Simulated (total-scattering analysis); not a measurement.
# Glassy 52SiO₂–11Cr₂O₃–37CaO (mol %): G(r) peak by peak

2401 atoms of glassy 52SiO₂–11Cr₂O₃–37CaO (mol %) at 300 K were simulated by classical molecular dynamics, Morse and Coulomb pair potential with partial charges (Pedone, Malavasi, Menziani, Cormack and Segre, J. Phys. Chem. B 110, 11780 (2006)). The density is 3.08 g/cm³. All curves are averages over 8.0 ps. How it was made: 2401 atoms placed at random at 2.89 g/cm³, melted at 4000 K for 8 ps, cooled at 200 K/ps. So fast a quench leaves no time for crystals.

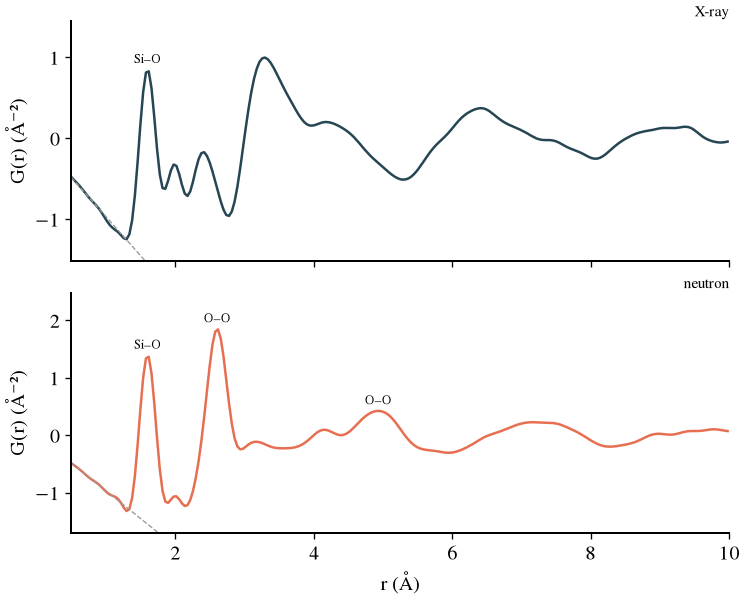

In the X-ray curve the peak at 1.60 Å comes mainly from Si–O pairs. In the neutron curve the peak at 1.60 Å comes mainly from Si–O pairs, that at 2.61 Å from O–O pairs and that at 4.93 Å from O–O pairs. X-rays bring out Ca–Si (10 % of their weight at Q = 0, 3 % for neutrons), neutrons O–O (47 % against 17 %). At small r no two atoms meet, and G(r) follows −4πρ₀r (dashed) with ρ₀ = 0.0769 atoms per Å³. Measured curves are checked by that slope. The curves include the broadening of a measurement up to Q = 22 Å⁻¹ with a Lorch window.

Cost of the run (LAMMPS, dynamics of 20886 steps in all, Ca316Cr182Si438O1465, 2401 atoms): 4.1 min of wall time on 1 thread of Arm Neoverse V1, shared host.
